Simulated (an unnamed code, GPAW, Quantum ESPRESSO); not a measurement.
# Bands by layer and vacuum level of monolayer GaS, part 2 of 8

Aim: the bands that angle-resolved photoemission would see on monolayer GaS, and the vacuum level.

unnamed code, Quantum ESPRESSO 7.5 and GPAW 26.7.0; DFT, LDA, plane-wave PAW, default files, scalar-relativistic (the session's first sound run).

So far, gap on the k-mesh (eV): step 2 (the crystal that the slab is cut from) 1.44.

## 3. Relaxation

System of this step: GaS. The cell holds 4 atoms: 2 S and 2 Ga. Its edges and angles: a = 3.604 Å, b = 3.604 Å, c = 19.567 Å, α = 90.0°, β = 90.0°, γ = 120.0°. It derives from GaS. How the cell was made: sheets cut from a layered crystal; 1 sheet. Regions: L1, 1 atom (1 S); L2, 1 atom (1 Ga); L3, 1 atom (1 Ga); rest, 1 atom (1 S). Vacuum lies along c.

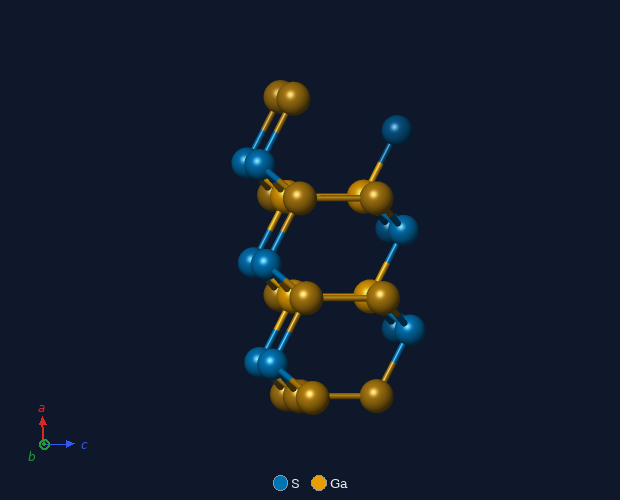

The cell of this step (sulfur blue, gallium orange). 2×1×1 cells are drawn. Some periodic images of atoms are drawn too.

Levels and vacuum steps follow bond lengths, so the atoms are relaxed first. A dispersion term is on. Its parameters are those fitted for PBE, a rough choice beside LDA, which binds strongly by itself.

Contents of input.yaml:

```yaml
crystal:
  lattice:
    - [3.603648694, 0.0, 0.0]
    - [-1.801824347, 3.120851315, 0.0]
    - [0.0, 0.0, 19.5673963094]
  atoms:
    - { symbol: S, position: [0.333333333, 0.666666667, 0.616709353] }
    - { symbol: Ga, position: [0.666666667, 0.333333333, 0.562254064] }
    - { symbol: Ga, position: [0.666666667, 0.333333333, 0.437745936] }
    - { symbol: S, position: [0.0, 0.0, 0.383290647] }
kpoints:
  mp_grid: { grid: [6, 6, 1] }
scf:
  occupations: { method: fermi_dirac, width: 0.02 }
  n_extra_bands: 8
hamiltonian:
  xc: lda
  pseudopotentials: { kind: paw }
  dispersion: d3bj
output:
  forces: true
  write_potential: true
  volumetric_format: []
relax:
  f_tol: 0.03
  max_steps: 45
```

The run is started by

```bash
$ dft run input.yaml --threads 4 --pin off --max-ram 12288MiB --backend cpu --events-out ev --progress --plain --runs-dir out
```

Numbers of over 12 decimals in the logs are rounded to 6 here.

The program printed:

```text
Warning: the engine holds no damping parameters fitted to this dispersion correction and functional, so the run takes those fitted to pbe (hamiltonian.dispersion, under Limitations)
[...]
Crystal: 4 atoms, lattice volume = 220.064 Å³
Basis set: ecut = 420 eV, 4229 PW (Γ)
Bands: 27, of which v1, the nominal top of the filled ones, is band 19 counted from 1 (18 counted from 0)
Symmetry: 12 space group operations
[...]
k-points: 7 of 36
[...]
SCF iter   1: F=—  HF=-9156.328481 eV  |F-HF|=—  |Δ(HF+E_count)|=         —  Δρ=4.65e-3  dr2=7.36e-2  ethr=1.77e-3  ⟨swp⟩=7.4  Hψ=983  notcnv=0  defer=1
[...]
SCF iter   6: F=-9156.309548 eV  HF=-9156.309549 eV  |F-HF|=4.64e-8  |Δ(HF+E_count)|=   2.81e-7  Δρ=1.57e-5  dr2=5.39e-7  ethr=2.51e-8  ⟨swp⟩=9.0  Hψ=1506  notcnv=0
SCF 1 converged in 6 iterations: F = -9156.309548 eV  dr2 = 5.39e-7
[...]
relax step   1: F+E_penalty+E_count = -9156.30954849 eV  Δ(F+E_penalty+E_count) = +0.000e0 eV  max|allowed force component| = 2.692e-1 eV/Å  Δτ_max = 0.0000 Å  (6 SCF iters, dr2 threshold 2.25e-5 eV, accepted)
[...]
iter 1 solved again at ethr=1.78e-5 eV; its pass at ethr=3.10e-3 eV (dr2=6.78e-3 eV) is discarded
[...]
SCF iter   5: F=-9156.327127 eV  HF=-9156.327128 eV  |F-HF|=5.94e-7  |Δ(HF+E_count)|=   3.55e-6  Δρ=3.02e-5  dr2=1.23e-6  ethr=1.19e-8  ⟨swp⟩=11.0  Hψ=1715  notcnv=0
SCF 2 converged in 5 iterations: F = -9156.327127 eV  dr2 = 1.23e-6
relax step   2: F+E_penalty+E_count = -9156.32712747 eV  Δ(F+E_penalty+E_count) = -1.758e-2 eV  max|allowed force component| = 3.138e-2 eV/Å  Δτ_max = 0.0499 Å  (5 SCF iters, dr2 threshold 4.53e-6 eV, accepted)
SCF iter   1: F=—  HF=-9156.327344 eV  |F-HF|=—  |Δ(HF+E_count)|=         —  Δρ=2.36e-4  dr2=1.32e-4  ethr=3.28e-6  ⟨swp⟩=5.0  Hψ=593  notcnv=0  defer=18
[...]
SCF iter   5: F=-9156.327344 eV  HF=-9156.327344 eV  |F-HF|=1.45e-8  |Δ(HF+E_count)|=   4.86e-8  Δρ=3.79e-6  dr2=2.21e-8  ethr=2.63e-10  ⟨swp⟩=9.4  Hψ=1295  notcnv=0
SCF 3 converged in 5 iterations: F = -9156.327344 eV  dr2 = 2.21e-8
relax step   3: F+E_penalty+E_count = -9156.32734393 eV  Δ(F+E_penalty+E_count) = -2.165e-4 eV  max|allowed force component| = 5.859e-4 eV/Å  Δτ_max = 0.0061 Å  (5 SCF iters, accepted)
NSCF: frozen V_eff on 7 k-points
the band table was solved once a step of the walk had ended and its energy, with any forces and stress, was formed, with the checks that follow a solve (1239 applications of the Hamiltonian). They found nothing against the state; the energy, forces and stress were not computed again (output.eigenvalues in the input reference)
WARN: The output density's exchange-correlation potential varies sharply where the density is thin. Do not read a vacuum level from v_tot or v_xc, or from such a field of the output density. On a cell that repeats whose density bears no net charge and no dipole along the vacuum's axis use v_es (v_loc + v_h of the components); under efield.dipole_correction with no amplitude use v_es + v_field, which holds any externa [...]
SCF converged after 5 iterations
Free energy (F): -9156.327344 eV
[...]
Internal energy: -9156.327344 eV  (E = F + TS)
E sigma→0 (E₀):  -9156.327344 eV
Fermi energy:    -0.561184 eV
[...]
--- Forces (eV/Å), atoms counted from 1 ---
  atom   1  S      0.00000000    -0.00000000    -0.00014449
  atom   2  Ga     0.00000000     0.00000000     0.00058585
  atom   3  Ga     0.00000000    -0.00000000    -0.00058585
  atom   4  S     -0.00000000     0.00000000     0.00014449
  max |Σ_I F_I| component: 9.25e-18 eV/Å
--- Band table (eV; the first three rows and the last of 7) ---
  k-point 0: bands = [... 15 lower, -2.7739, -2.6868, -2.6868, -1.7543, 0.4798, 1.6095, 3.3067, 3.3067, ... 4 higher]
  k-point 1: bands = [... 15 lower, -3.9834, -3.1967, -3.0330, -1.6381, 1.4245, 2.3067, 2.7397, 3.7873, ... 4 higher]
  k-point 2: bands = [... 15 lower, -4.0126, -3.8559, -3.6160, -2.1206, 0.8995, 1.5842, 2.1318, 4.1316, ... 4 higher]
  k-point 6: bands = [... 15 lower, -5.9514, -3.6666, -3.6666, -3.2005, 1.7916, 1.7916, 2.2950, 5.3768, ... 4 higher]
--- Relaxed structure (3 steps of the walk, 3 accepted, 0 SCFs on fresh bases) ---
  F+E_penalty+E_count = -9156.32734393 eV   max|allowed force component| = 5.859e-4 eV/Å
  atoms:
    - { symbol: S, position: [0.333333, 0.666667, 0.613844] }
    - { symbol: Ga, position: [0.666667, 0.333333, 0.560955] }
    - { symbol: Ga, position: [0.666667, 0.333333, 0.439045] }
    - { symbol: S, position: [4.6208197429431216e-18, 3.2381504880592167e-17, 0.386156] }
```

Wall time 2.1 s (4 threads of Arm Neoverse V1, shared host); peak memory 0.48 GiB.

The steps of the relaxation:

| step | energy less that of the first step (eV) | largest force component (eV/Å) |
| --- | --- | --- |
| 1 | 0.0000 | 0.2692 |
| 2 | -0.0176 | 0.0314 |
| 3 | -0.0178 | 0.0006 |

The run keeps the 12 symmetry operations that it works with, so distortions that break them were not tested.

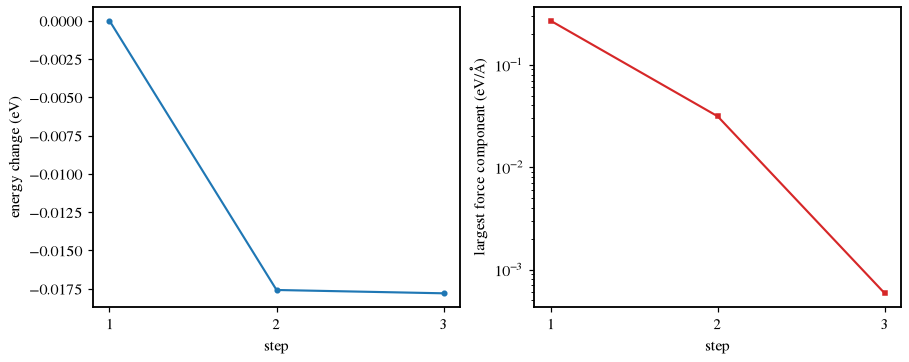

Energy and largest force along the relaxation.

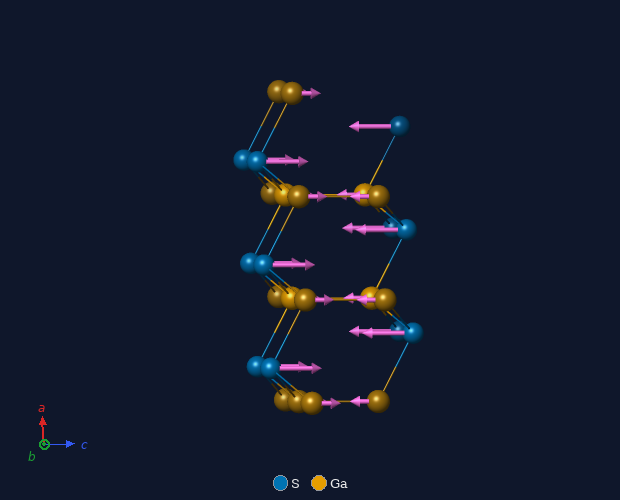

Displacements in the relaxation, exaggerated; the longest in the cell stands for 0.06 Å. 2×1×1 cells are drawn. Some periodic images of atoms are drawn too.

The atoms that moved most (Å):

| atom | dx | dy | dz | length |
| --- | --- | --- | --- | --- |
| S1 | 0.000 | 0.000 | -0.056 | 0.056 |
| S4 | 0.000 | 0.000 | 0.056 | 0.056 |
| Ga3 | 0.000 | 0.000 | 0.025 | 0.025 |
| Ga2 | 0.000 | 0.000 | -0.025 | 0.025 |

The relaxed structure:

```xyz
4
Lattice="3.6036 0.0000 0.0000 -1.8018 3.1209 0.0000 0.0000 0.0000 19.5674" Properties=species:S:1:pos:R:3
S     0.0000    2.0806   12.0113
Ga    1.8018    1.0403   10.9764
Ga    1.8018    1.0403    8.5910
S     0.0000    0.0000    7.5561
```

A gap read on the k-mesh alone can miss the band edges.

This step gave:

- free energy: -9156.3273 eV
- Fermi energy: -0.5612 eV
- gap on the k-mesh: 2.118 eV
- ionisation potential, upper face: 6.268 eV
- upper vacuum level less the lowest empty level (Kohn–Sham affinity): 4.150 eV
- ionisation potential, lower face: 6.268 eV

The relaxation ends 4.4 meV an atom lower, with a largest force component of 5.9e-4 eV/Å.

## 4. Bands by layer

The main run: bands along the zone's path, the projected DOS and the planar potential.

Contents of input.yaml:

```yaml
crystal:
  lattice:
    - [3.6036486938, 0.0, 0.0]
    - [-1.8018243469, 3.1208513152, 0.0]
    - [0.0, 0.0, 19.5673963094]
  atoms:
    - { symbol: S, position: [0.3333333333, 0.6666666667, 0.6138444732] }
    - { symbol: Ga, position: [0.6666666667, 0.3333333333, 0.560954771] }
    - { symbol: Ga, position: [0.6666666667, 0.3333333333, 0.439045229] }
    - { symbol: S, position: [0.0, 0.0, 0.3861555268] }
kpoints:
  mp_grid: { grid: [12, 12, 1] }
scf:
  occupations: { method: fermi_dirac, width: 0.02 }
  n_extra_bands: 8
hamiltonian:
  xc: lda
  pseudopotentials: { kind: paw }
output:
  forces: true
  write_potential: true
  volumetric_format: []
  efg: { contact_densities: true }
  dos:
    projected: true
    de: 0.05
    e_range: [-30, 12]
    method: { smearing: { sigma: 0.12, scheme: gaussian } }
  eigenstates:
    kpoints:
      - [0.33333333, 0.33333333, 0.0]
      - [0.31666667, 0.31666667, 0.0]
      - [0.3, 0.3, 0.0]
      - [0.28333333, 0.28333333, 0.0]
      - [0.26666667, 0.26666667, 0.0]
      - [0.25, 0.25, 0.0]
      # [... 40 more points ...]
      - [0.36666667, 0.26666667, 0.0]
      - [0.35, 0.3, 0.0]
    e_range: [-8.0, 6.0]
    unfold:
      supercell_matrix: [[1, 0, 0], [0, 1, 0], [0, 0, 1]]
      layers:
        axis: 3
        edges: [0.181734, 0.443793, 0.556207, 0.557637, 0.818266]
```

The program printed:

```text
[...]
Crystal: 4 atoms, lattice volume = 220.064 Å³
Basis set: ecut = 420 eV, 4229 PW (Γ)
Bands: 27, of which v1, the nominal top of the filled ones, is band 19 counted from 1 (18 counted from 0)
Symmetry: 12 space group operations
[...]
k-points: 19 of 144
[...]
SCF iter   1: F=—  HF=-9155.501833 eV  |F-HF|=—  |Δ(HF+E_count)|=         —  Δρ=4.69e-3  dr2=7.65e-2  ethr=1.77e-3  ⟨swp⟩=7.2  Hψ=2719  notcnv=0  defer=1
[...]
SCF iter   7: F=-9155.482115 eV  HF=-9155.482115 eV  |F-HF|=1.14e-8  |Δ(HF+E_count)|=   3.19e-8  Δρ=3.86e-6  dr2=2.54e-8  ethr=2.63e-10  ⟨swp⟩=17.3  Hψ=4622  notcnv=0
SCF 1 converged in 7 iterations: F = -9155.482115 eV  dr2 = 2.54e-8
[...]
SCF converged after 7 iterations
Free energy (F): -9155.482115 eV
[...]
Internal energy: -9155.482115 eV  (E = F + TS)
E sigma→0 (E₀):  -9155.482115 eV
Fermi energy:    -0.551905 eV
[...]
--- Forces (eV/Å), atoms counted from 1 ---
  atom   1  S      0.00000000    -0.00000000     0.08434351
  atom   2  Ga     0.00000000     0.00000000     0.05367891
  atom   3  Ga     0.00000000    -0.00000000    -0.05367891
  atom   4  S     -0.00000000     0.00000000    -0.08434351
  max |Σ_I F_I| component: 1.39e-17 eV/Å
[...]
atom   1  S  V_zz =    -7.489226   η = 0.0000   by run symmetry: allowed
            electrostatic potential = -1624.643596 V   contact ρ = 19605.675330 e/Å³
  atom   2  Ga V_zz =    -8.372589   η = 0.0000   by run symmetry: allowed
            electrostatic potential = -4121.071325 V   contact ρ = 186469.800686 e/Å³
  atom   3  Ga V_zz =    -8.372589   η = 0.0000   by run symmetry: allowed
            electrostatic potential = -4121.071325 V   contact ρ = 186469.800686 e/Å³
  atom   4  S  V_zz =    -7.489226   η = 0.0000   by run symmetry: allowed
            electrostatic potential = -1624.643596 V   contact ρ = 19605.675330 e/Å³
--- Band table (eV; the first three rows and the last of 19) ---
  k-point 0: bands = [... 15 lower, -2.7775, -2.6905, -2.6905, -1.7562, 0.4785, 1.6085, 3.3056, 3.3056, ... 4 higher]
  k-point 1: bands = [... 15 lower, -3.1922, -2.9009, -2.7866, -1.6744, 0.9288, 2.0087, 2.9736, 3.4559, ... 4 higher]
  k-point 2: bands = [... 15 lower, -3.9861, -3.2001, -3.0365, -1.6400, 1.4230, 2.3052, 2.7386, 3.7861, ... 4 higher]
  k-point 18: bands = [... 15 lower, -5.9538, -3.6691, -3.6691, -3.2017, 1.7904, 1.7904, 2.2932, 5.3746, ... 4 higher]
```

Elapsed: 5.8 s, on 4 threads; peak memory 0.57 GiB.

Numbers from this step:

```
free energy                                                         : -9155.4821 eV
Fermi energy                                                        : -0.5519 eV
gap on the k-mesh                                                   : 2.110 eV
share of occupied states in no projected shell                      : 0.0037 of the occupied states in the window
ionisation potential, upper face                                    : 6.262 eV
upper vacuum level less the lowest empty level (Kohn–Sham affinity) : 4.152 eV
ionisation potential, lower face                                    : 6.262 eV
```

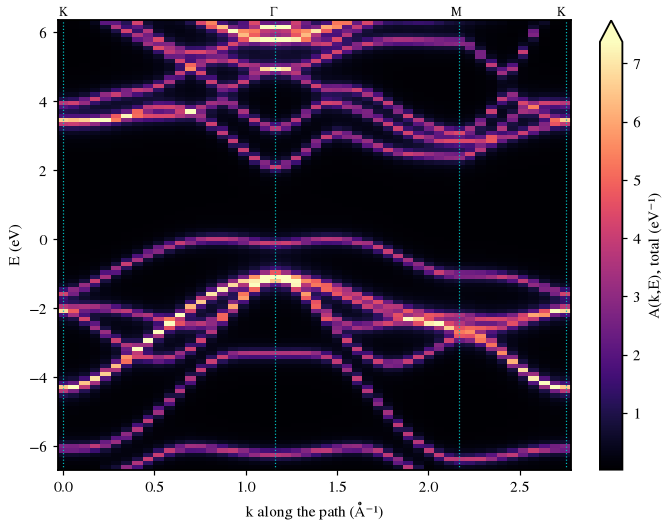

A(k,E), total over k along the path and E. Zero: valence-band maximum.

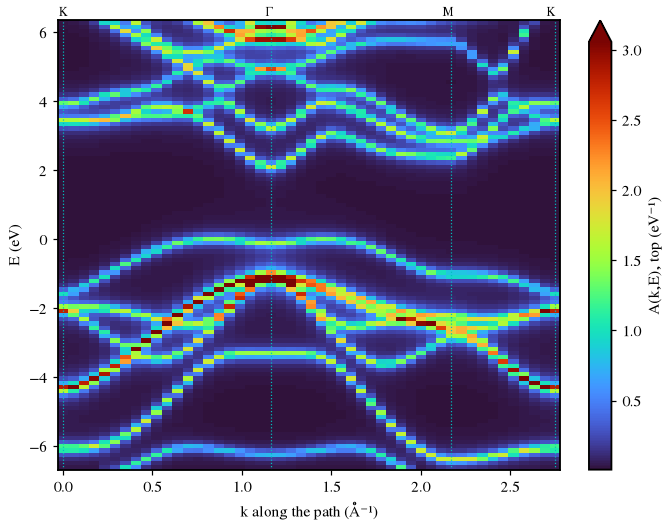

A(k,E), top over k along the path and E. Zero: valence-band maximum.

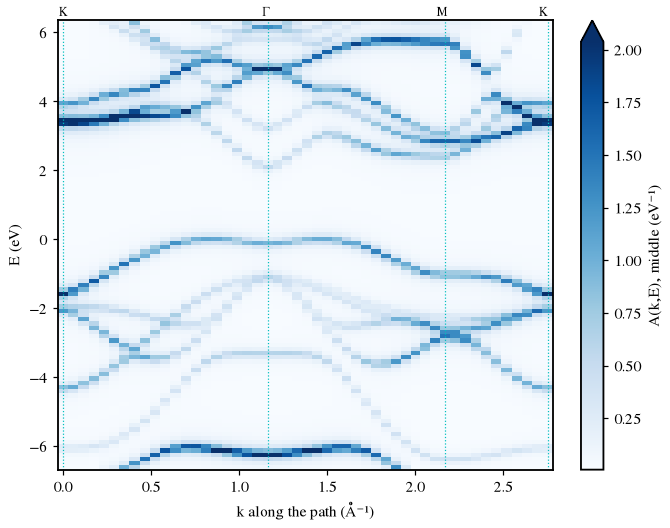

A(k,E), middle over k along the path and E. Zero: valence-band maximum.

Peaks of A(k,E) at the labelled points: for each region the eleven nearest the zero at most, each over 6 % of that point's highest, and the highest may be left out; weight and spread sum the levels within three half widths or 0.3 eV, so near peaks share levels. Peaks of the spectral function, the first 40 of 74 rows:

| point | weight on | E (eV) | A (1/eV) | weight near the peak | rms spread of levels (eV) |
| --- | --- | --- | --- | --- | --- |
| K | total | -6.06 | 3.996 | 1 | 0 |
| K | total | -4.32 | 7.976 | 2 | 0 |
| K | total | -2.04 | 8.074 | 2 | 0 |
| K | total | -1.58 | 4.163 | 1 | 0 |
| K | total | 3.42 | 8.055 | 2 | 0 |
| K | total | 3.92 | 4.169 | 1 | 0 |
| K | top | -6.06 | 1.806 | 0.452 | 0 |
| K | top | -4.32 | 3.432 | 0.861 | 0 |
| K | top | -2.04 | 3.277 | 0.817 | 0 |
| K | top | -1.58 | 0.974 | 0.223 | 0 |
| K | top | 3.42 | 1.942 | 0.479 | 0 |
| K | top | 3.92 | 1.445 | 0.352 | 0 |
| K | middle | -6.06 | 0.356 | 0.089 | 0 |
| K | middle | -4.32 | 1.058 | 0.265 | 0 |
| K | middle | -2.04 | 1.443 | 0.347 | 0 |
| K | middle | -1.58 | 2.2 | 0.551 | 0 |
| K | middle | 3.42 | 4.092 | 1.022 | 0 |
| K | middle | 3.92 | 1.228 | 0.284 | 0 |
| Γ | total | -6.22 | 3.931 | 1 | 0 |
| Γ | total | -3.32 | 3.951 | 1 | 0 |
| Γ | total | -1.1 | 12.32 | 4 | 0.044 |
| Γ | total | -0.12 | 4.088 | 1 | 0 |
| Γ | total | 2.12 | 3.972 | 1 | 0 |
| Γ | total | 3.24 | 4.039 | 1 | 0 |
| Γ | total | 4.94 | 8.072 | 2 | 0 |
| Γ | total | 5.78 | 8.293 | 2 | 0.006 |
| Γ | total | 6.14 | 8.276 | 2 | 0 |
| Γ | top | -6.22 | 0.806 | 0.204 | 0 |
| Γ | top | -3.32 | 1.612 | 0.408 | 0 |
| Γ | top | -1.1 | 5.825 | 1.892 | 0.044 |
| Γ | top | -0.12 | 1.527 | 0.371 | 0 |
| Γ | top | 2.12 | 1.707 | 0.43 | 0 |
| Γ | top | 3.24 | 1.785 | 0.443 | 0 |
| Γ | top | 4.94 | 2.576 | 0.636 | 0 |
| Γ | top | 5.78 | 2.94 | 0.703 | 0.006 |
| Γ | top | 6.14 | 3.36 | 0.818 | 0 |
| Γ | middle | -6.22 | 2.285 | 0.582 | 0 |
| Γ | middle | -3.32 | 0.684 | 0.174 | 0 |
| Γ | middle | -1.12 | 0.632 | 0.198 | 0.043 |
| Γ | middle | -0.12 | 1.017 | 0.254 | 0 |

The DOS has structure finer than the step of the table below, so its rows give means over 2 eV, whole bins alone (the curve runs from -16.5 to 5.75 eV). Peaks (eV: height): total -14.3: 39.6, -2.4: 6.51, 3.7: 4.81; S 3p -6.1: 1.41, -3.4: 3.25, -2.4: 4.89, 0.0: 1.57; Ga 4p -3.4: 1.49, 3.6: 1.53, 4.3: 1.36, 5.3: 2.59; S 3s -14.6: 1.37, -11.8: 2.67, -6.1: 0.442; Ga 4s -7.0: 1.26, -6.1: 1.48, 3.3: 0.752, 3.7: 1.26.

The DOS by E, zero at the valence-band maximum; means over each step; values in states/eV/cell:

| E (eV) | total | S 3p | Ga 4p | S 3s | Ga 4s | Ga 3d |
| --- | --- | --- | --- | --- | --- | --- |
| -14 | 10.3 | 0.0433 | 0.0852 | 0.334 | 0.0782 | 9.72 |
| -12 | 1.73 | 0.0228 | 0.316 | 1.05 | 0.118 | 0.218 |
| -10 | 0 | 0 | 0 | 0 | 0 | 0 |
| -8 | 0.198 | 0.0733 | 0.00782 | 0.00486 | 0.109 | 0.00108 |
| -6 | 1.44 | 0.546 | 0.206 | 0.117 | 0.550 | 0.00762 |
| -4 | 1.55 | 0.943 | 0.396 | 0.0626 | 0.124 | 0.00938 |
| -2 | 3.02 | 2.28 | 0.574 | 0.0515 | 0.0720 | 0.0213 |
| 0 | 0.789 | 0.521 | 0.170 | 0.00564 | 0.0712 | 0.00376 |
| 2 | 0.571 | 0.154 | 0.208 | 0.0575 | 0.107 | 0.00171 |
| 4 | 2.49 | 0.626 | 0.958 | 0.135 | 0.481 | 0.00527 |

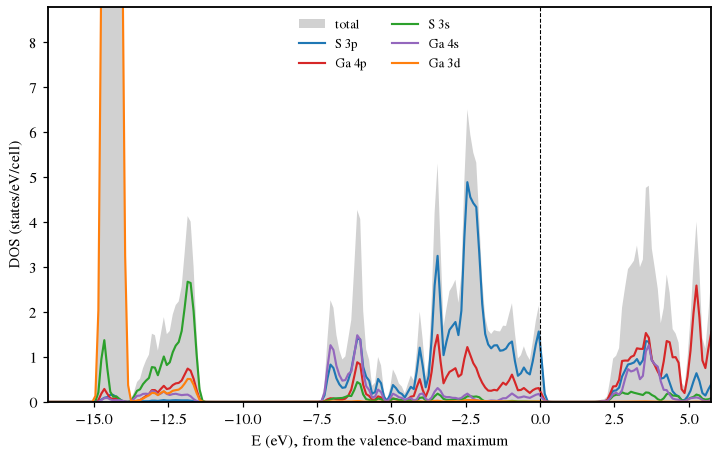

DOS against E. The peaks of deep states run off the scale.

Sums over each group's atoms; a table of it gives point samples, which can step over narrow peaks. Table of DOS of the group by E, zero at the valence-band maximum; 7 of 10 lines; values in states/eV:

| E (eV) | layer 1: S 3p | other layers: S 3p | layer 2: Ga 4p | layer 3: Ga 4p | layer 1: S 3s | other layers: S 3s | layer 2: Ga 4s |
| --- | --- | --- | --- | --- | --- | --- | --- |
| -16 | 0 | 0 | 0 | 0 | 0 | 0 | 0 |
| -14 | 0.0113 | 0.0113 | 0.00888 | 0.00888 | 0.0127 | 0.0127 | 0.0105 |
| -12 | 0.0176 | 0.0176 | 0.279 | 0.279 | 0.950 | 0.950 | 0.0799 |
| -10 | 0 | 0 | 0 | 0 | 0 | 0 | 0 |
| -8 | 0 | 0 | 0 | 0 | 0 | 0 | 0 |
| -6 | 0.526 | 0.526 | 0.291 | 0.291 | 0.137 | 0.137 | 0.498 |
| -4 | 0.382 | 0.382 | 0.155 | 0.155 | 0.0319 | 0.0319 | 0.0603 |
| -2 | 1.44 | 1.44 | 0.262 | 0.262 | 0.0362 | 0.0362 | 0.0125 |
| 0 | 0.503 | 0.503 | 0.104 | 0.104 | 0.00139 | 0.00139 | 0.0582 |
| 2 | 0.00274 | 0.00274 | 0.00312 | 0.00312 | 0.00414 | 0.00414 | 0.00495 |
| 4 | 0.333 | 0.333 | 0.369 | 0.369 | 0.0372 | 0.0372 | 0.299 |

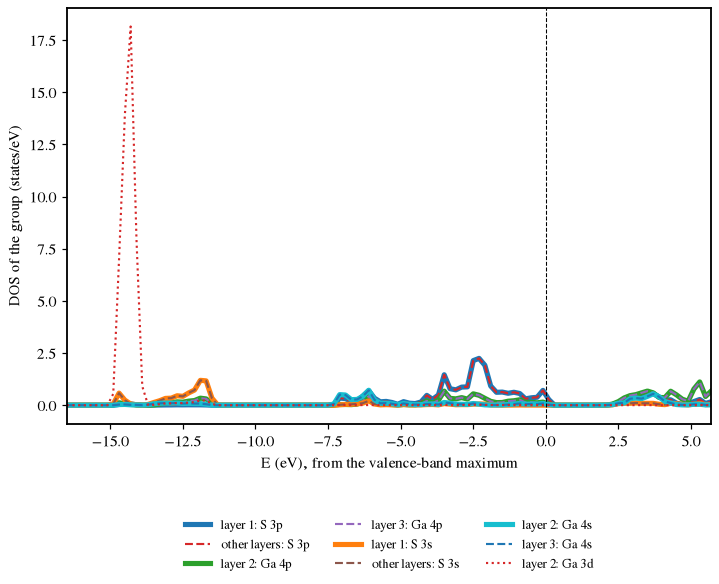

DOS of the group, plotted against E.

(Continued in part 3 of 8.)

[Logs are printed without paths, hosts, clocks, repeated set-up lines and the standing remarks that a program may print on its own settings, such as how far it seeks lower states.]

[Hosts, paths, dates, database ids (printed as entryN), source tags and the programs' standing remarks are cut or masked in the printed files.]

[Maps of the electrostatic potential energy from the unnamed code leave out the sawtooth potential of an applied field or a dipole correction, so their vacuum need not be flat; work functions include it.]
